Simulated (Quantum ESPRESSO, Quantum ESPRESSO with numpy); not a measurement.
## NaF (Villiaumite): polar coupling, polarons and model mobilities

Aim: how strongly do carriers in NaF (Villiaumite) couple to the lattice, and what mobility can be expected?

Main program and level: Quantum ESPRESSO 7.5; DFT PBEsol, scalar-relativistic, plane waves, PseudoDojo norm-conserving pseudopotentials.

**1. Set-up**

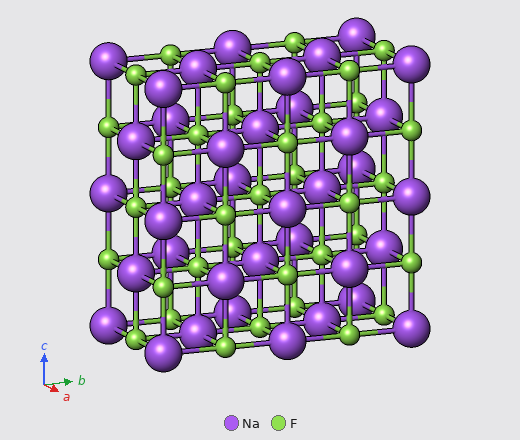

The cell as given, slightly off an axis (sodium purple, fluorine green). 1×2×2 cells are drawn. This picture shows the conventional cell, with its axes. Some periodic images of atoms are drawn too.

**2. Ground state**

The self-consistent density of the unstrained cell, on which its band runs build.

Input file scf.in:

```
&CONTROL
  calculation = 'scf'
  prefix      = 'x'
  outdir      = './tmp'
  pseudo_dir  = './pseudo'
  tprnfor     = .true.
  tstress     = .true.
/
&SYSTEM
  ibrav       = 0
  nat         = 2
  ntyp        = 2
  ecutwfc     = 88.0
  occupations = 'fixed'
  nbnd        = 10
/
&ELECTRONS
  conv_thr         = 1.0d-12
  mixing_beta      = 0.7
  electron_maxstep = 100
/
ATOMIC_SPECIES
 Na     22.9898  Na.upf
 F      18.9984  F.upf
CELL_PARAMETERS angstrom
     0.000000000    2.320000000    2.320000000
     2.320000000    0.000000000    2.320000000
     2.320000000    2.320000000    0.000000000
ATOMIC_POSITIONS crystal
 Na     0.000000000   0.000000000   0.000000000
 F      0.500000000   0.500000000   0.500000000
K_POINTS automatic
 8 8 8 0 0 0
```

Launch:

```sh
> OMP_NUM_THREADS=1 mpirun -n 4 pw.x -nk 4 -in scf.in > scf.out
```

Output:

```text
Program PWSCF v.7.5

     This program is part of the open-source Quantum ESPRESSO suite
     for quantum simulation of materials; please cite
         "P. Giannozzi et al., J. Phys.:Condens. Matter 21 395502 (2009);
         "P. Giannozzi et al., J. Phys.:Condens. Matter 29 465901 (2017);
         "P. Giannozzi et al., J. Chem. Phys. 152 154105 (2020);
     in publications or presentations arising from this work. More details at

     Message from routine setup:
[...]
Total force =     0.000000     Total SCF correction =     0.000000

     Computing stress (Cartesian axis) and pressure

          total   stress  (Ry/bohr**3)                   (kbar)     P=       -3.65
  -0.00002484   0.00000000   0.00000000           -3.65        0.00        0.00
   0.00000000  -0.00002484   0.00000000            0.00       -3.65        0.00
   0.00000000   0.00000000  -0.00002484            0.00        0.00       -3.65

     Writing all to output data dir ./tmp/x.save/ :
     XML data file, charge density, pseudopotentials, collected wavefunctions

   JOB DONE.
[key lines of the parts left out:]
!    total energy              =    -140.60901852 Ry
convergence has been achieved in  11 iterations
```

Run time: 4.4 s. Hardware: 4 MPI ranks of Arm Neoverse V1, shared host; peak memory 0.08 GiB; 17 s of CPU time.

Numbers from this step:

* free energy: -1913.0832 eV
* energy per atom: -956.5416 eV
* volume per atom: 12.49 Å³
* pressure: -0.365 GPa
* gap on the ground-state mesh: 6.180 eV

At this level the gap is 6.18 eV on the k-mesh of the self-consistent run, which can miss the band edges.

**3. Effective masses**

Central differences along 13 directions give the curvature at each extremum. Two step lengths are used, which the caption names.

Input file bands.in:

```
&CONTROL
  verbosity = 'high'
  calculation = 'bands'
  prefix      = 'x'
  outdir      = './tmp'
  pseudo_dir  = './pseudo'
/
&SYSTEM
  nbnd = 16
  ibrav       = 0
  nat         = 2
  ntyp        = 2
  ecutwfc     = 88.0
  occupations = 'fixed'
/
&ELECTRONS
  diago_full_acc = .true.
  diago_thr_init = 1.0d-9
  conv_thr         = 1.0d-12
  mixing_beta      = 0.7
  electron_maxstep = 100
/
ATOMIC_SPECIES
 Na     22.9898  Na.upf
 F      18.9984  F.upf
CELL_PARAMETERS angstrom
     0.000000000    2.320000000    2.320000000
     2.320000000    0.000000000    2.320000000
     2.320000000    2.320000000    0.000000000
ATOMIC_POSITIONS crystal
 Na     0.000000000   0.000000000   0.000000000
 F      0.500000000   0.500000000   0.500000000
K_POINTS crystal
 106
   0.000000000  0.000000000  0.000000000 1
   0.000000000  0.002953916  0.002953916 1
   0.002953916  0.000000000  0.002953916 1
   0.002953916  0.002953916  0.000000000 1
   0.002088734  0.002088734  0.004177468 1
  -0.002088734  0.002088734  0.000000000 1
   0.002088734  0.004177468  0.002088734 1
  -0.002088734  0.000000000  0.002088734 1
      [... 98 more points cut here ...]
```

Launch:

```sh
> OMP_NUM_THREADS=1 mpirun -n 4 pw.x -nk 4 -in bands.in > bands.out
```

Output:

```text
[banner, memory and clock lines left out]
Program PWSCF v.7.5

     Atomic positions and unit cell read from directory:
     ./tmp/x.save/

     Message from routine setup:
     using ibrav=0 with symmetry is DISCOURAGED, use correct ibrav instead

     G-vector sticks info

     bravais-lattice index     =            0
     lattice parameter (alat)  =       6.2001  a.u.
     unit-cell volume          =     168.5352 (a.u.)^3
     number of atoms/cell      =            2
     number of atomic types    =            2
     number of electrons       =        16.00
[...]
k = 0.0042 0.0000-0.0000 (  2397 PWs)   bands (ev):

   -45.9631 -18.1681 -18.0149 -18.0149 -18.0144   0.8126   0.8128   0.8128
[...]
k = 0.0000 0.0042-0.0000 (  2397 PWs)   bands (ev):

[...]
k =-0.0000 0.0000 0.0042 (  2397 PWs)   bands (ev):

[...]
[... levels at further points cut ...]
          k = 0.0090-0.0090-0.0090 (  2373 PWs)   bands (ev):

   -45.9631 -18.1741 -18.0149 -18.0149 -18.0082   0.8094   0.8125   0.8125
     6.9992  19.6781  19.7162  19.7162  22.3910  24.7909  24.7909  27.4424

     XML data file, pseudopotentials, collected wavefunctions
```

It took 8.8 s on 4 MPI ranks; peak memory 0.09 GiB; 35 s of CPU time.

This step gave:

| Property | Result |
| --- | --- |
| gap | 6.180 eV |
| least direct gap at the extrema | 6.180 eV |

Principal masses from central differences at 0.008 and 0.03 1/Å; none where several bands meet, where no mass tensor could be fitted or where the gap at the point is too small for a parabola; 0.04 and 0.08 1/Å away from Γ, extrapolated to zero step, since the plane-wave count jumps with k. Band extrema:

| band | point | k1 | k2 | k3 | valleys in the zone | degeneracy | E - E_VBM (eV) | direct gap there (eV) | m1 (m_e) | m2 (m_e) | m3 (m_e) | DOS mass of one valley (m_e) | conductivity mass (m_e) | non-parabolicity (1/eV) |
| --- | --- | --- | --- | --- | --- | --- | --- | --- | --- | --- | --- | --- | --- | --- |
| conduction | Γ | 0 | 0 | 0 | 1 | 1 | 6.18 | 6.18 | 0.56 | 0.56 | 0.56 | 0.56 | 0.56 | - |
| valence | Γ | 0 | 0 | 0 | 1 | 3 | 0 | 6.18 | - | - | - | - | - | - |

The refined gap is 6.180 eV, within a few meV of the value on the ground-state mesh. The valence top is threefold here, which spin–orbit coupling would split.

**4. Deformation potentials**

Levels of different cells share no zero. Differences between bands need none; single edges are taken against the potential at the nuclei and a deep semicore band.

This step: DFT PBEsol, scalar-relativistic, plane waves, PseudoDojo norm-conserving pseudopotentials (Quantum ESPRESSO with numpy post-processing).

This step gave:

* bulk modulus: 47 GPa
* conduction volume potential: -2.273 eV, from the deepest semicore band
* valence volume potential: 2.925 eV, from the deepest semicore band
* C11: 98 GPa
* C12: 21.4 GPa
* C44: 27.2 GPa
* shear deformation potential b: 0.028 eV (Bir-Pikus, valence band at Γ)
* shear deformation potential d: -1.568 eV (Bir-Pikus, valence band at Γ)
* effective acoustic potentials: 2.27, 3.47 eV, electrons and holes, as the scattering model takes them: the volume part, with a shear part where a uniaxial potential or b and d were obtained; below cubic symmetry the r.m.s. over the strain directions that were run, each counted once
* volume deformation potential of the gap: -5.198 eV, dE_gap/dlnV
* pressure coefficient of the gap: 110.6 meV/GPa

Central differences at +-0.01; hydro per unit volume strain; trig: xy = yz = xz; mean over a degenerate set; potential at the nuclei: smooth potential under a Gaussian of 0.2 Å, mean over atoms; neither reference gives absolute potentials. Deformation, by row:

| strain | band | point | kx (Å⁻¹) | ky (Å⁻¹) | kz (Å⁻¹) | dE/d(strain), from the electrostatic potential at the nuclei (eV) | the same from the deepest semicore band (eV) | lowest branch less the mean (eV) | highest branch less the mean (eV) |
| --- | --- | --- | --- | --- | --- | --- | --- | --- | --- |
| hydro | conduction | Γ | 0 | 0 | 0 | -3.723 | -2.273 | - | - |
| hydro | valence | Γ | 0 | 0 | 0 | 1.475 | 2.925 | 0 | 0 |
| zz | conduction | Γ | 0 | 0 | 0 | -3.719 | -2.27 | - | - |
| zz | valence | Γ | 0 | 0 | 0 | 1.476 | 2.925 | -0.028 | 0.056 |
| trig | conduction | Γ | 0 | 0 | 0 | -0.011 | -0.006 | - | - |
| trig | valence | Γ | 0 | 0 | 0 | 0.008 | 0.013 | -5.432 | 2.716 |

One per cent more volume, by uniform scaling, moves the gap of 6.18 eV by -52 meV.

**5. Linear response at Γ**

The response to fields and displacements at Γ gives ε∞, the Born charges and the optical modes.

This step: DFT PBEsol, scalar-relativistic, plane waves, PseudoDojo norm-conserving pseudopotentials (Quantum ESPRESSO 7.5).

Input file ph.in:

```
phonons
&INPUTPH
  prefix = 'x'
  outdir = './tmp'
  fildyn = 'g.dyn'
  tr2_ph = 1.0d-16
  epsil  = .true.
/
0.000000000 0.000000000 0.000000000
```

scf.in is that of step 2.

Launch:

```sh
> OMP_NUM_THREADS=1 mpirun -n 4 ph.x -nk 4 -in ph.in > ph.out
```

Output:

```text
[banner, memory and clock lines left out]
Program PHONON v.7.5

     ./tmp/x.save/

     IMPORTANT: XC functional enforced from input :
     Exchange-correlation= PBESOL
                           (   1   4  10   8   0   0   0)
     Any further DFT definition will be discarded
     Please, verify this is what you really want

     G-vector sticks info

     Reading collected, re-writing distributed wavefunctions in ./tmp/

     Number and degeneracy of irreps per q-point
       N         xq(1)         xq(2)         xq(3)   N irreps
[...]
freq (    1) =       0.956102 [THz] =      31.892129 [cm-1]
     freq (    2) =       0.956102 [THz] =      31.892129 [cm-1]
     freq (    3) =       0.956102 [THz] =      31.892129 [cm-1]
     freq (    4) =       7.128955 [THz] =     237.796359 [cm-1]
     freq (    5) =       7.128955 [THz] =     237.796359 [cm-1]
     freq (    6) =       7.128955 [THz] =     237.796359 [cm-1]
 **************************************************************************

     Mode symmetry, O_h (m-3m)  point group:

     freq (   1-   3) =         31.9  [cm-1]   --> T_1u G_15  G_4- I
     freq (   4-   6) =        237.8  [cm-1]   --> T_1u G_15  G_4- I
```

Wall time 63 s (4 MPI ranks); peak memory 0.41 GiB.

This step gave:

- Γ frequencies: 31.89, 31.89, 31.89, 237.8, 237.8, 237.8 cm⁻¹ (negative: imaginary), no sum rule, no LO-TO term
- Γ symmetry: T_1u G_15 G_4- I, T_1u G_15 G_4- I, T_1u G_15 G_4- I, T_1u G_15 G_4- I, T_1u G_15 G_4- I, T_1u G_15 G_4- I

ε∞:

```
1.89 0.00 0.00
0.00 1.89 0.00
0.00 0.00 1.89
```

Born charge (rows field, columns displacement), before the sum rule (e), principal values of the symmetric part by kind of site:

| atom | atoms with these values | low | middle | high | mean |
| --- | --- | --- | --- | --- | --- |
| Na1 | 1 | 1.01 | 1.01 | 1.01 | 1.01 |
| F2 | 1 | -1.01 | -1.01 | -1.01 | -1.01 |

In full for F2:

```
-1.01  0.00  0.00
 0.00 -1.01  0.00
 0.00  0.00 -1.01
```

Normalised displacements of the dynamical-matrix file; no sum rule. The modes at Γ (shares of kinetic energy by element, %):

| mode | frequency (cm⁻¹) | symmetry | Na % | F % |
| --- | --- | --- | --- | --- |
| 1 | 31.9 | T_1u G_15 G_4- I | 52 | 48 |
| 2 | 31.9 | T_1u G_15 G_4- I | 52 | 48 |
| 3 | 31.9 | T_1u G_15 G_4- I | 52 | 48 |
| 4 | 237.8 | T_1u G_15 G_4- I | 48 | 52 |
| 5 | 237.8 | T_1u G_15 G_4- I | 48 | 52 |
| 6 | 237.8 | T_1u G_15 G_4- I | 48 | 52 |

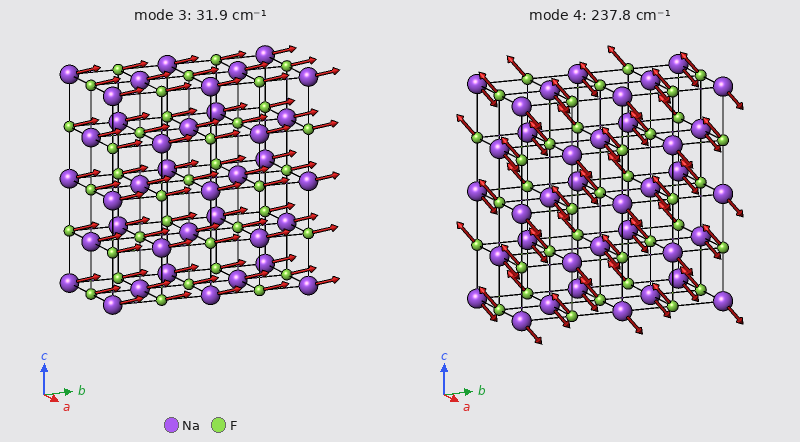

Displacement patterns of modes 3 and 4 at Γ; arrows are exaggerated. 1×2×2 conventional cells are drawn. Some periodic images of atoms are drawn too.

**6. dynmat.x**

The dynamical matrix is diagonalised with the sum rule, and the modes' dipoles give the ionic part of the static constant.

Input file dynmat.in:

```
&INPUT
  fildyn = 'g.dyn'
  asr    = 'simple'
  fileig = 'dynmat.eig'
  lperm  = .true.
/
```

Launch:

```sh
> dynmat.x -in dynmat.in > dynmat.out
```

Output:

```text
[banner, memory and clock lines left out]
Program DYNMAT v.7.5

     Reading Dynamical Matrix from file g.dyn
     ...Force constants read
     ...epsilon and Z* read
     A direction for q was not specified:TO-LO splitting will be absent

     Polarizability (A^3 units)
     multiply by 0.770511 for Clausius-Mossotti correction
         1.775781   -0.000000    0.000000
        -0.000000    1.775781   -0.000000
         0.000000   -0.000000    1.775781

     IR activities are in (D/A)^2/amu units

# mode   [cm-1]    [THz]      IR
    1     -0.00   -0.0000    0.0000
    2     -0.00   -0.0000    0.0000
    3     -0.00   -0.0000    0.0000
    4    236.09    7.0777    2.2819
    5    236.09    7.0777    2.2819
    6    236.09    7.0777    2.2819

Electronic dielectric permittivity tensor (relative, adimensional)
[...]
... with zone-center polar mode contributions
[...]
0.000000    5.389791    0.000000
         0.000000    0.000000    5.389791
```

Elapsed: 0.45 s, on 1 thread; peak memory 0.41 GiB.

This step gave:

* frequencies: 0, 0, 0, 236.1, 236.1, 236.1 cm⁻¹

Unit eigenvectors of the mass-weighted matrix after the sum rule; no LO-TO term. The modes at Γ (shares of kinetic energy by element, %):

| mode | frequency (cm⁻¹) | symmetry | Na % | F % |
| --- | --- | --- | --- | --- |
| 1 | 0.0 | T_1u G_15 G_4- I | 55 | 45 |
| 2 | 0.0 | T_1u G_15 G_4- I | 55 | 45 |
| 3 | 0.0 | T_1u G_15 G_4- I | 55 | 45 |
| 4 | 236.1 | T_1u G_15 G_4- I | 45 | 55 |
| 5 | 236.1 | T_1u G_15 G_4- I | 45 | 55 |
| 6 | 236.1 | T_1u G_15 G_4- I | 45 | 55 |

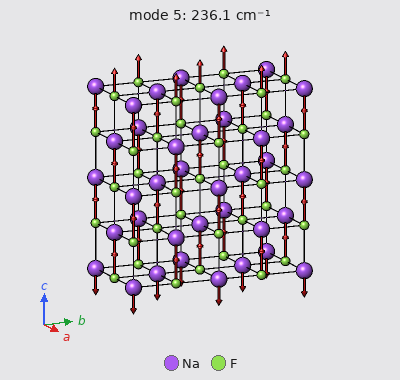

Displacement patterns of mode 5 at Γ; arrows are exaggerated. 1×2×2 conventional cells are drawn. Some periodic images of atoms are drawn too.

Each mode apart, no LO-TO term. Lines of the infrared spectrum (strongest = 100):

| position (cm⁻¹) | lines merged | label | IR intensity, relative |
| --- | --- | --- | --- |
| 236 | 3 | T_1u G_15 G_4- I | 100 |

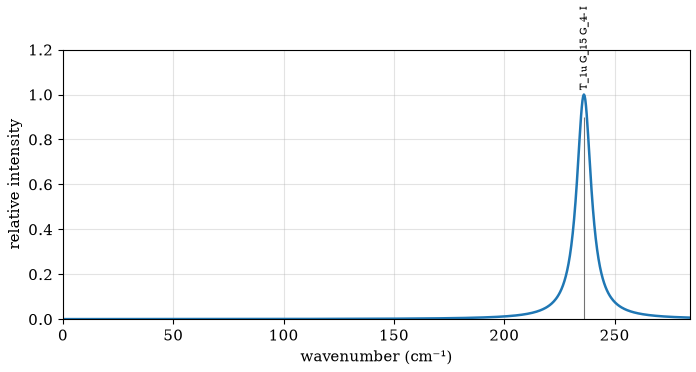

The infrared spectrum, broadened with Lorentzians of width 8 cm⁻¹; bars mark the lines.

ε₀ (ions relaxed, fixed cell):

```
5.39 0.00 0.00
0.00 5.39 0.00
0.00 0.00 5.39
```

**7. Zone-centre modes with the field of longitudinal waves**

Input file dynmat.in:

```
&INPUT
  fildyn = 'g.dyn'
  asr    = 'simple'
  fileig = 'dynmat.eig'
  q(1)   = 1.0
  q(2)   = 0.0
  q(3)   = 0.0
/
```

Launch:

```sh
> dynmat.x -in dynmat.in > dynmat.out
```

Output:

```text
[banner, memory and clock lines left out]
Program DYNMAT v.7.5

     Reading Dynamical Matrix from file g.dyn
     ...Force constants read
     ...epsilon and Z* read

     Polarizability (A^3 units)
     multiply by 0.770511 for Clausius-Mossotti correction
         1.775781   -0.000000    0.000000
        -0.000000    1.775781   -0.000000
         0.000000   -0.000000    1.775781

     IR activities are in (D/A)^2/amu units

# mode   [cm-1]    [THz]      IR
    1     -0.00   -0.0000    0.0000
    2      0.00    0.0000    0.0000
    3      0.00    0.0000    0.0000
    4    236.09    7.0777    2.2819
    5    236.09    7.0777    2.2819
    6    398.31   11.9411    2.2819
```

Run time: 0.45 s. Hardware: 1 thread; peak memory 0.41 GiB.

Numbers from this step:

```
frequencies : 0, 0, 0, 236.1, 236.1, 398.3 cm⁻¹
```

**8. Polaron and mobility models**

The masses and dielectric data now enter closed formulas: Feynman's polaron for polar coupling.

This step: DFT PBEsol, scalar-relativistic, plane waves, PseudoDojo norm-conserving pseudopotentials (Quantum ESPRESSO with numpy post-processing).

Isotropic Froehlich model, one effective LO mode; binding, v, w, mass and radius near 0 K, while the mobility takes v and w at 300 K. Polarons, by row:

| carrier | Froehlich alpha | alpha hw (meV) | Feynman binding energy (meV) | v | w | model mass v²/w² (band masses) | radius (Å) | Hellwarth mobility at 300 K (cm²/Vs) |
| --- | --- | --- | --- | --- | --- | --- | --- | --- |
| electron | 4.26 | 210 | 226 | 3.72 | 2.25 | 2.73 | 13.2 | 5.87 |
| hole | 14.2 | 699 | 1200 | 26.7 | 1.08 | 609 | 1.18 | 0.0889 |

Polar modes alone. Table of electron mobility, Hellwarth polaron by temperature:

| temperature (K) | electron mobility, Hellwarth polaron (cm²/Vs) |
| --- | --- |
| 100 | 124 |
| 150 | 25.3 |
| 200 | 11.8 |
| 300 | 5.87 |
| 400 | 4.33 |
| 500 | 3.69 |
| 700 | 3.13 |

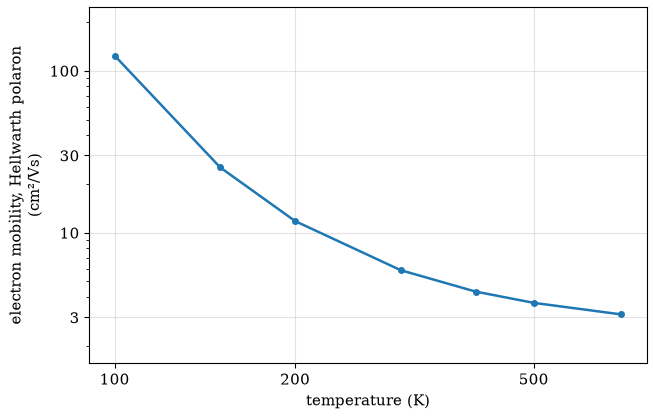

Electron mobility, Hellwarth polaron, plotted against temperature.

Polar modes alone. Table of hole mobility, Hellwarth polaron by temperature:

| temperature (K) | hole mobility, Hellwarth polaron (cm²/Vs) |
| --- | --- |
| 100 | 51 |
| 150 | 3.1 |
| 200 | 0.632 |
| 300 | 0.0889 |
| 400 | 0.0266 |
| 500 | 0.0127 |
| 700 | 0.00666 |

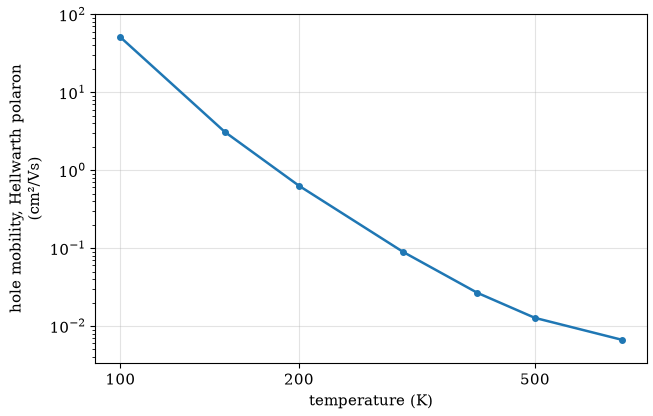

Hole mobility, Hellwarth polaron, plotted against temperature.

Formulas: α = (e²/4πε₀ħ)(1/ε∞ − 1/ε₀)√(m/2ħω) with the density-of-states mass of one valley; Feynman's variational v and w at temperature (Ōsaka), with Hellwarth's mobility on the conductivity mass; acoustic rate ∝ D² kT g(E)/C; Brooks–Herring impurities; elastic rates added at each energy, and the polar term solved with its in-scattering on Rode's ladder of energies E ± ħω; hydrogenic level 13.6 eV · m/ε₀² on the conductivity mass.

The models took:

| Quantity | Value |
| --- | --- |
| masses from | DFT PBEsol, scalar-relativistic, plane waves, PseudoDojo norm-conserving pseudopotentials  |
| coupling from | DFT PBEsol, scalar-relativistic, plane waves, PseudoDojo norm-conserving pseudopotentials  |
| ε∞ | 1.894  |
| ε static | 5.39  |
| LO energy | 49.38 meV, effective (Hellwarth-Biaggio B) |
| longitudinal modulus | 89.1 GPa |
| potential reference | deepest semicore band  |
| electron DOS mass | 0.56 m_e, one valley and band |
| electron conductivity mass | 0.56 m_e |
| electron valleys or bands | 1  |
| hole DOS mass | 6.2 m_e, one valley and band |
| hole conductivity mass | 6.75 m_e |
| hole valleys or bands | 3  |

**9. What came out**

```json
{
 "electron polaron": "α = 4.26, binding 226 meV, Hellwarth mobility (polar modes) 5.87 cm²/Vs at 300 K",
 "hole polaron": "α = 14.2, binding 1200 meV, Hellwarth mobility (polar modes) 0.0889 cm²/Vs at 300 K"
}
```

In words: The electron couples with intermediate strength. The hole couples strongly (α over 6): the continuum model fails near the lattice spacing, and a small polaron is likely. No relaxation-time mobility is given for the electron: its polar coupling is too strong for a scattering picture. No relaxation-time mobility is given for the hole: its polar coupling is too strong for a scattering picture. The continuum model cannot tell whether a carrier traps itself on a few atoms, as holes do in many halides and oxides. The polaron radius of the hole lies under the size of the cell, where the continuum picture fails. These are closed-form models on parabolic, isotropic bands, good for trends. They leave out intervalley, optical deformation and piezoelectric scattering, so where polar coupling is weak the mobilities can be several times too high, for holes up to ten times. Semilocal functionals usually give gaps that are too small, and light masses that are too light along with them. Without spin–orbit coupling the valence top is threefold; the coupling would split off one band and change the heavy-hole masses.

[Launcher and loader lines and one remark on files are left out of these logs.]

[Logs are printed without paths, hosts, clocks, repeated set-up lines and the standing remarks that a program may print on its own settings, such as how far it seeks lower states.]

[Hosts, paths, dates, database ids (printed as entryN), source tags and the programs' standing remarks are cut or masked in the printed files.]
